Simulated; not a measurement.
# P₂H₄ (triplet): wB97M-V, B2PLYP, RPA-PBE over vertical spin and charge gaps and displaced geometries, cc-pVDZ, part 2 of 2

Gaussian basis; cc-pVDZ, all electrons in the functionals, frozen cores in the correlation of double hybrids and RPA. Earlier steps stand in the parts before.

## (12) B2PLYP, charge 1, doublet

in.yaml

```yaml
crystal:
  periodic: [false, false, false]
  atoms:
    - {symbol: P, position_ang: [0.000410, 0.075491, 1.482258]}
    - {symbol: P, position_ang: [-0.001097, -0.100946, -1.530751]}
    - {symbol: H, position_ang: [0.001413, 0.336220, 2.890757]}
    - {symbol: H, position_ang: [-0.002702, -1.330867, 1.673933]}
    - {symbol: H, position_ang: [1.033146, 0.875712, -1.536829]}
    - {symbol: H, position_ang: [-1.010723, 0.901145, -1.537658]}
basis:
  gaussian: {orbitals: cc-pVDZ}
total_charge: 1
magnetization: {spin_polarized: true, initial_magnetization: 1}
hamiltonian: {xc: {name: B2PLYP}}
correlation: {electrons: outside_noble_gas}
```

The run is started by

```bash
$ dft run in.yaml --threads 1 --pin off --events-out ev --progress --plain --max-ram 2393MiB
```

Output, cut to the lines that bear on the results:

```text
Functional definition: B2PLYP
  name "B2PLYP"
  cite "Grimme, J. Chem. Phys. 124, 034108 (2006) doi:10.1063/1.2148954"
  cite "Becke, Phys. Rev. A 38, 3098 (1988) doi:10.1103/PhysRevA.38.3098"
  cite "Lee, Yang & Parr, Phys. Rev. B 37, 785 (1988) doi:10.1103/PhysRevB.37.785"
[...]
561 factors; integrals over basis functions are off by at most 1.4e-3 eV
[...]
mean field -18622.18971732 eV, -684.3528495381 hartree, gradient 4.7e-6 eV, S^2 0.801047; 2 other end points of the search recorded, 0 dependent functions left out
10 core orbitals not correlated: weight in the atoms' cores, before any rotation towards them, 1.000 or more for the frozen orbitals, at most 0.000 for the correlated occupied ones
reference -18622.18986033 eV, -684.3528547934 hartree; 7, 6 occupied and 39, 40 virtual orbitals, 561 factors
second order -7.47948572 eV of doubles, -0.00000000 eV of singles
Total energy: -18624.20932147 eV, -684.4270686216 hartree
```

Wall time 6.5 s (1 thread of Intel Xeon at 2.50GHz, shared host).

From the report: ⟨S²⟩ of the determinant 0.801 (pure doublet: 0.75).

From charge 0, triplet: +189.8 kcal/mol.

## (13) B2PLYP, charge 1, quartet

Changes to in.yaml since step 12:

```diff
@@ -12,3 +12,3 @@
 total_charge: 1
-magnetization: {spin_polarized: true, initial_magnetization: 1}
+magnetization: {spin_polarized: true, initial_magnetization: 3}
 hamiltonian: {xc: {name: B2PLYP}}
```

Same command.

Output, cut to the lines that bear on the results:

```text
Functional definition: B2PLYP
  name "B2PLYP"
  cite "Grimme, J. Chem. Phys. 124, 034108 (2006) doi:10.1063/1.2148954"
  cite "Becke, Phys. Rev. A 38, 3098 (1988) doi:10.1103/PhysRevA.38.3098"
  cite "Lee, Yang & Parr, Phys. Rev. B 37, 785 (1988) doi:10.1103/PhysRevB.37.785"
[...]
561 factors; integrals over basis functions are off by at most 1.4e-3 eV
[...]
mean field -18620.42563512 eV, -684.2880207128 hartree, gradient 6.5e-6 eV, S^2 3.766981; 2 other end points of the search recorded, 0 dependent functions left out
10 core orbitals not correlated: weight in the atoms' cores, before any rotation towards them, 1.000 or more for the frozen orbitals, at most 0.000 for the correlated occupied ones
reference -18620.42578018 eV, -684.2880260438 hartree; 8, 5 occupied and 38, 41 virtual orbitals, 561 factors
second order -6.93865715 eV of doubles, -0.00000000 eV of singles
Total energy: -18622.29921761 eV, -684.3568735995 hartree
```

Run time: 6.5 s. Hardware: 1 thread of Intel Xeon at 2.50GHz, shared host.

From the report: ⟨S²⟩ of the determinant 3.767 (pure quartet: 3.75).

From charge 0, triplet: +233.8 kcal/mol.

## (14) B2PLYP, displaced geometry v1

in.yaml

```yaml
crystal:
  periodic: [false, false, false]
  atoms:
    - {symbol: P, position_ang: [0.002953, 0.083015, 1.490418]}
    - {symbol: P, position_ang: [0.000613, -0.109565, -1.533744]}
    - {symbol: H, position_ang: [0.051087, 0.386911, 2.845151]}
    - {symbol: H, position_ang: [-0.055805, -1.342990, 1.658129]}
    - {symbol: H, position_ang: [0.937658, 0.879768, -1.604122]}
    - {symbol: H, position_ang: [-1.042500, 0.892183, -1.567767]}
basis:
  gaussian: {orbitals: cc-pVDZ}
magnetization: {spin_polarized: true, initial_magnetization: 2}
hamiltonian: {xc: {name: B2PLYP}}
correlation: {electrons: outside_noble_gas}
```

Same command.

Output, cut to the lines that bear on the results:

```text
Functional definition: B2PLYP
  name "B2PLYP"
  cite "Grimme, J. Chem. Phys. 124, 034108 (2006) doi:10.1063/1.2148954"
  cite "Becke, Phys. Rev. A 38, 3098 (1988) doi:10.1103/PhysRevA.38.3098"
  cite "Lee, Yang & Parr, Phys. Rev. B 37, 785 (1988) doi:10.1103/PhysRevB.37.785"
[...]
563 factors; integrals over basis functions are off by at most 1.4e-3 eV
[...]
mean field -18630.31860004 eV, -684.6515804678 hartree, gradient 5.3e-6 eV, S^2 2.015875; 0 other end points of the search recorded, 0 dependent functions left out
10 core orbitals not correlated: weight in the atoms' cores, before any rotation towards them, 1.000 or more for the frozen orbitals, at most 0.000 for the correlated occupied ones
reference -18630.31874512 eV, -684.6515857994 hartree; 8, 6 occupied and 38, 40 virtual orbitals, 563 factors
second order -7.51819795 eV of doubles, -0.00000000 eV of singles
Total energy: -18632.34865856 eV, -684.7261837427 hartree
```

Run time: 5 s. Hardware: 1 thread of Intel Xeon at 2.50GHz, shared host.

From the report: ⟨S²⟩ of the determinant 2.016 (pure triplet: 2.00).

From charge 0, triplet: +2.1 kcal/mol.

## (15) B2PLYP, displaced geometry v2

in.yaml

```yaml
crystal:
  periodic: [false, false, false]
  atoms:
    - {symbol: P, position_ang: [0.080502, 0.075838, 1.478625]}
    - {symbol: P, position_ang: [-0.085879, -0.092225, -1.522790]}
    - {symbol: H, position_ang: [-0.006749, 0.312517, 2.890538]}
    - {symbol: H, position_ang: [0.072245, -1.409840, 1.691928]}
    - {symbol: H, position_ang: [1.005034, 0.777606, -1.621717]}
    - {symbol: H, position_ang: [-0.905305, 0.823302, -1.603580]}
basis:
  gaussian: {orbitals: cc-pVDZ}
magnetization: {spin_polarized: true, initial_magnetization: 2}
hamiltonian: {xc: {name: B2PLYP}}
correlation: {electrons: outside_noble_gas}
```

Same command.

Output, cut to the lines that bear on the results:

```text
Functional definition: B2PLYP
  name "B2PLYP"
  cite "Grimme, J. Chem. Phys. 124, 034108 (2006) doi:10.1063/1.2148954"
  cite "Becke, Phys. Rev. A 38, 3098 (1988) doi:10.1103/PhysRevA.38.3098"
  cite "Lee, Yang & Parr, Phys. Rev. B 37, 785 (1988) doi:10.1103/PhysRevB.37.785"
[...]
559 factors; integrals over basis functions are off by at most 1.4e-3 eV
[...]
mean field -18629.75437544 eV, -684.6308455963 hartree, gradient 9.1e-6 eV, S^2 2.016212; 0 other end points of the search recorded, 0 dependent functions left out
10 core orbitals not correlated: weight in the atoms' cores, before any rotation towards them, 1.000 or more for the frozen orbitals, at most 0.000 for the correlated occupied ones
reference -18629.75451911 eV, -684.6308508760 hartree; 8, 6 occupied and 38, 40 virtual orbitals, 559 factors
second order -7.51429267 eV of doubles, -0.00000000 eV of singles
Total energy: -18631.78337813 eV, -684.7054100698 hartree
```

Run time: 4.3 s. Hardware: 1 thread of Intel Xeon at 2.50GHz, shared host.

From the report: ⟨S²⟩ of the determinant 2.016 (pure triplet: 2.00).

From charge 0, triplet: +15.1 kcal/mol.

## (16) RPA-PBE, charge 0, triplet

in.yaml

```yaml
crystal:
  periodic: [false, false, false]
  atoms:
    - {symbol: P, position_ang: [0.000410, 0.075491, 1.482258]}
    - {symbol: P, position_ang: [-0.001097, -0.100946, -1.530751]}
    - {symbol: H, position_ang: [0.001413, 0.336220, 2.890757]}
    - {symbol: H, position_ang: [-0.002702, -1.330867, 1.673933]}
    - {symbol: H, position_ang: [1.033146, 0.875712, -1.536829]}
    - {symbol: H, position_ang: [-1.010723, 0.901145, -1.537658]}
basis:
  gaussian: {orbitals: cc-pVDZ}
magnetization: {spin_polarized: true, initial_magnetization: 2}
hamiltonian: {xc: {name: PBE}}
correlation: {method: rpa, electrons: outside_noble_gas}
```

The command is unchanged.

Output, cut to the lines that bear on the results:

```text
Functional definition: PBE
  name "PBE"
  cite "Perdew, Burke & Ernzerhof, Phys. Rev. Lett. 77, 3865 (1996) doi:10.1103/PhysRevLett.77.3865"
  parent pbe
[...]
562 factors; integrals over basis functions are off by at most 1.4e-3 eV
[...]
mean field -18630.97121060 eV, -684.6755634637 hartree, gradient 4.0e-6 eV, S^2 2.007029; 0 other end points of the search recorded, 0 dependent functions left out
10 core orbitals not correlated: weight in the atoms' cores, before any rotation towards them, 1.000 or more for the frozen orbitals, at most 0.000 for the correlated occupied ones
reference -18604.77112583 eV, -683.7127281074 hartree; 8, 6 occupied and 38, 40 virtual orbitals, 562 factors
Total energy: -18616.95933561 eV, -684.1606365552 hartree
```

Wall time 3.4 s (1 thread of Intel Xeon at 2.50GHz, shared host).

From the report: ⟨S²⟩ of the determinant 2.007 (pure triplet: 2.00).

## (17) RPA-PBE, charge 0, singlet

Changes to in.yaml since step 16:

```diff
@@ -11,3 +11,3 @@
   gaussian: {orbitals: cc-pVDZ}
-magnetization: {spin_polarized: true, initial_magnetization: 2}
+magnetization: {spin_polarized: true, initial_magnetization: 0}
 hamiltonian: {xc: {name: PBE}}
```

Launched as before.

Output, cut to the lines that bear on the results:

```text
Functional definition: PBE
  name "PBE"
  cite "Perdew, Burke & Ernzerhof, Phys. Rev. Lett. 77, 3865 (1996) doi:10.1103/PhysRevLett.77.3865"
  parent pbe
[...]
562 factors; integrals over basis functions are off by at most 1.4e-3 eV
[...]
mean field -18630.89244698 eV, -684.6726689541 hartree, gradient 7.9e-6 eV, S^2 1.008137; 6 other end points of the search recorded, 0 dependent functions left out
10 core orbitals not correlated: weight in the atoms' cores, before any rotation towards them, 1.000 or more for the frozen orbitals, at most 0.000 for the correlated occupied ones
reference -18604.66867318 eV, -683.7089630419 hartree; 7, 7 occupied and 39, 39 virtual orbitals, 562 factors
Total energy: -18616.91053663 eV, -684.1588432259 hartree
```

Run time: 11 s. Hardware: 1 thread of Intel Xeon at 2.50GHz, shared host.

From the report: ⟨S²⟩ of the determinant 1.008 (pure singlet: 0.00). The determinant is far from a pure spin state, so its energy mixes those of several spin states (harmless only where they are near-degenerate, as at dissociation).

From charge 0, triplet: +1.1 kcal/mol.

## (18) RPA-PBE, charge 0, quintet

Changes to in.yaml since step 17:

```diff
@@ -11,3 +11,3 @@
   gaussian: {orbitals: cc-pVDZ}
-magnetization: {spin_polarized: true, initial_magnetization: 0}
+magnetization: {spin_polarized: true, initial_magnetization: 4}
 hamiltonian: {xc: {name: PBE}}
```

Same command.

Output, cut to the lines that bear on the results:

```text
Functional definition: PBE
  name "PBE"
  cite "Perdew, Burke & Ernzerhof, Phys. Rev. Lett. 77, 3865 (1996) doi:10.1103/PhysRevLett.77.3865"
  parent pbe
[...]
562 factors; integrals over basis functions are off by at most 1.4e-3 eV
[...]
mean field -18624.74979687 eV, -684.4469307262 hartree, gradient 8.8e-6 eV, S^2 6.006659; 8 other end points of the search recorded, 0 dependent functions left out
10 core orbitals not correlated: weight in the atoms' cores, before any rotation towards them, 1.000 or more for the frozen orbitals, at most 0.000 for the correlated occupied ones
reference -18598.90779409 eV, -683.4972546404 hartree; 9, 5 occupied and 37, 41 virtual orbitals, 562 factors
Total energy: -18610.55461486 eV, -683.9252674091 hartree
```

Run time: 13 s. Hardware: 1 thread of Intel Xeon at 2.50GHz, shared host.

From the report: ⟨S²⟩ of the determinant 6.007 (pure quintet: 6.00).

From charge 0, triplet: +147.7 kcal/mol.

## (19) RPA-PBE, charge 1, doublet

Changes to in.yaml since step 18:

```diff
@@ -11,3 +11,4 @@
   gaussian: {orbitals: cc-pVDZ}
-magnetization: {spin_polarized: true, initial_magnetization: 4}
+total_charge: 1
+magnetization: {spin_polarized: true, initial_magnetization: 1}
 hamiltonian: {xc: {name: PBE}}
```

Same command.

Output, cut to the lines that bear on the results:

```text
Functional definition: PBE
  name "PBE"
  cite "Perdew, Burke & Ernzerhof, Phys. Rev. Lett. 77, 3865 (1996) doi:10.1103/PhysRevLett.77.3865"
  parent pbe
[...]
561 factors; integrals over basis functions are off by at most 1.4e-3 eV
[...]
mean field -18622.79683373 eV, -684.3751606547 hartree, gradient 1.2e-6 eV, S^2 0.769471; 6 other end points of the search recorded, 0 dependent functions left out
10 core orbitals not correlated: weight in the atoms' cores, before any rotation towards them, 1.000 or more for the frozen orbitals, at most 0.000 for the correlated occupied ones
reference -18596.57125737 eV, -683.4113884996 hartree; 7, 6 occupied and 39, 40 virtual orbitals, 561 factors
Total energy: -18608.85124630 eV, -683.8626697690 hartree
```

Run time: 7.5 s. Hardware: 1 thread of Intel Xeon at 2.50GHz, shared host.

From the report: ⟨S²⟩ of the determinant 0.769 (pure doublet: 0.75).

From charge 0, triplet: +187.0 kcal/mol.

## (20) RPA-PBE, charge 1, quartet

Changes to in.yaml since step 19:

```diff
@@ -12,3 +12,3 @@
 total_charge: 1
-magnetization: {spin_polarized: true, initial_magnetization: 1}
+magnetization: {spin_polarized: true, initial_magnetization: 3}
 hamiltonian: {xc: {name: PBE}}
```

The command is unchanged.

Output, cut to the lines that bear on the results:

```text
Functional definition: PBE
  name "PBE"
  cite "Perdew, Burke & Ernzerhof, Phys. Rev. Lett. 77, 3865 (1996) doi:10.1103/PhysRevLett.77.3865"
  parent pbe
[...]
561 factors; integrals over basis functions are off by at most 1.4e-3 eV
[...]
mean field -18621.02026933 eV, -684.3098731171 hartree, gradient 5.0e-6 eV, S^2 3.756536; 4 other end points of the search recorded, 0 dependent functions left out
10 core orbitals not correlated: weight in the atoms' cores, before any rotation towards them, 1.000 or more for the frozen orbitals, at most 0.000 for the correlated occupied ones
reference -18595.13092678 eV, -683.3584573268 hartree; 8, 5 occupied and 38, 41 virtual orbitals, 561 factors
Total energy: -18607.03645719 eV, -683.7959774994 hartree
```

Wall time 9.5 s (1 thread of Intel Xeon at 2.50GHz, shared host).

From the report: ⟨S²⟩ of the determinant 3.757 (pure quartet: 3.75).

From charge 0, triplet: +228.8 kcal/mol.

## (21) RPA-PBE, displaced geometry v1

in.yaml

```yaml
crystal:
  periodic: [false, false, false]
  atoms:
    - {symbol: P, position_ang: [0.002953, 0.083015, 1.490418]}
    - {symbol: P, position_ang: [0.000613, -0.109565, -1.533744]}
    - {symbol: H, position_ang: [0.051087, 0.386911, 2.845151]}
    - {symbol: H, position_ang: [-0.055805, -1.342990, 1.658129]}
    - {symbol: H, position_ang: [0.937658, 0.879768, -1.604122]}
    - {symbol: H, position_ang: [-1.042500, 0.892183, -1.567767]}
basis:
  gaussian: {orbitals: cc-pVDZ}
magnetization: {spin_polarized: true, initial_magnetization: 2}
hamiltonian: {xc: {name: PBE}}
correlation: {method: rpa, electrons: outside_noble_gas}
```

Same command.

Output, cut to the lines that bear on the results:

```text
Functional definition: PBE
  name "PBE"
  cite "Perdew, Burke & Ernzerhof, Phys. Rev. Lett. 77, 3865 (1996) doi:10.1103/PhysRevLett.77.3865"
  parent pbe
[...]
563 factors; integrals over basis functions are off by at most 1.4e-3 eV
[...]
mean field -18630.85668953 eV, -684.6713548919 hartree, gradient 3.1e-6 eV, S^2 2.007076; 0 other end points of the search recorded, 0 dependent functions left out
10 core orbitals not correlated: weight in the atoms' cores, before any rotation towards them, 1.000 or more for the frozen orbitals, at most 0.000 for the correlated occupied ones
reference -18604.70552643 eV, -683.7103173738 hartree; 8, 6 occupied and 38, 40 virtual orbitals, 563 factors
Total energy: -18616.85973396 eV, -684.1569762622 hartree
```

Run time: 3.5 s. Hardware: 1 thread of Intel Xeon at 2.50GHz, shared host.

From the report: ⟨S²⟩ of the determinant 2.007 (pure triplet: 2.00).

From charge 0, triplet: +2.3 kcal/mol.

## (22) RPA-PBE, displaced geometry v2

in.yaml

```yaml
crystal:
  periodic: [false, false, false]
  atoms:
    - {symbol: P, position_ang: [0.080502, 0.075838, 1.478625]}
    - {symbol: P, position_ang: [-0.085879, -0.092225, -1.522790]}
    - {symbol: H, position_ang: [-0.006749, 0.312517, 2.890538]}
    - {symbol: H, position_ang: [0.072245, -1.409840, 1.691928]}
    - {symbol: H, position_ang: [1.005034, 0.777606, -1.621717]}
    - {symbol: H, position_ang: [-0.905305, 0.823302, -1.603580]}
basis:
  gaussian: {orbitals: cc-pVDZ}
magnetization: {spin_polarized: true, initial_magnetization: 2}
hamiltonian: {xc: {name: PBE}}
correlation: {method: rpa, electrons: outside_noble_gas}
```

The command is unchanged.

Output, cut to the lines that bear on the results:

```text
Functional definition: PBE
  name "PBE"
  cite "Perdew, Burke & Ernzerhof, Phys. Rev. Lett. 77, 3865 (1996) doi:10.1103/PhysRevLett.77.3865"
  parent pbe
[...]
559 factors; integrals over basis functions are off by at most 1.4e-3 eV
[...]
mean field -18630.27295424 eV, -684.6499030156 hartree, gradient 2.5e-6 eV, S^2 2.007197; 0 other end points of the search recorded, 0 dependent functions left out
10 core orbitals not correlated: weight in the atoms' cores, before any rotation towards them, 1.000 or more for the frozen orbitals, at most 0.000 for the correlated occupied ones
reference -18604.13444358 eV, -683.6893304662 hartree; 8, 6 occupied and 38, 40 virtual orbitals, 559 factors
Total energy: -18616.27497181 eV, -684.1354866497 hartree
```

Run time: 3.5 s. Hardware: 1 thread of Intel Xeon at 2.50GHz, shared host.

From the report: ⟨S²⟩ of the determinant 2.007 (pure triplet: 2.00).

From charge 0, triplet: +15.8 kcal/mol.

## (23) Against the wave-function levels

The yardstick is UCCSDT(Q), where the cluster series has nearly closed. It comes from earlier runs at the same points. Energies in kcal/mol, counted from charge 0, triplet; blanks weren't run or aren't comparable.

| level | triplet to singlet | triplet to quintet | ionisation to the doublet cation | ionisation to the quartet cation | displacement v1 | displacement v2 |
| --- | --- | --- | --- | --- | --- | --- |
| UCCSDT(Q) |  | 145.7 | 187.3 | 233.1 | 2.2 | 15.4 |
| wB97M-V | 1.3 | 151.2 | 190.0 | 237.7 | 2.1 | 15.1 |
| B2PLYP | 1.8 | 148.5 | 189.8 | 233.8 | 2.1 | 15.1 |
| RPA-PBE | 1.1 | 147.7 | 187.0 | 228.8 | 2.3 | 15.8 |

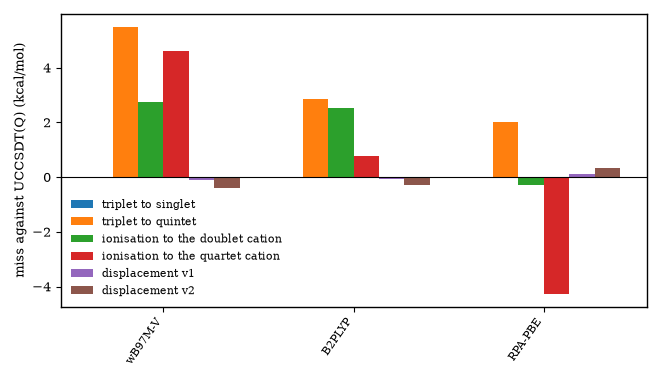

Misses of the gaps against UCCSDT(Q).

Largest miss and mean time a point (UCCSDT(Q) took 5.9 min a point; shared hosts):

| level | largest miss (kcal/mol) | where | time a point |
| --- | --- | --- | --- |
| wB97M-V | +5.5 | triplet to quintet | 19 s |
| B2PLYP | +2.9 | triplet to quintet | 6.5 s |
| RPA-PBE | -4.3 | ionisation to the quartet cation | 7.3 s |

## (24) Summary of results

What follows sums up all 2 parts.

```
                                   quantity                                             value
              triplet to quintet, UCCSDT(Q)                                    145.7 kcal/mol
ionisation to the doublet cation, UCCSDT(Q)                                    187.3 kcal/mol
ionisation to the quartet cation, UCCSDT(Q)                                    233.1 kcal/mol
                 displacement v1, UCCSDT(Q)                                      2.2 kcal/mol
                 displacement v2, UCCSDT(Q)                                     15.4 kcal/mol
                      largest miss, wB97M-V                +5.5 kcal/mol (triplet to quintet)
                       largest miss, B2PLYP                +2.9 kcal/mol (triplet to quintet)
                      largest miss, RPA-PBE  -4.3 kcal/mol (ionisation to the quartet cation)
```

**Reading.** Misses are known at 5 of 6 points at best, and only functionals with that many are ranked. Of the functionals, B2PLYP keep the smallest largest miss at the points compared (at most 2.9 kcal/mol) and wB97M-V strays most (5.5 kcal/mol, at triplet to quintet). wB97M-V, B2PLYP, RPA-PBE clearly break the spin symmetry at some points (⟨S²⟩ up to 1.02 above the pure value), so energy there is bought with a mixed spin. Functionals and the yardstick converge differently with the basis, so part of each miss in cc-pVDZ is the basis.
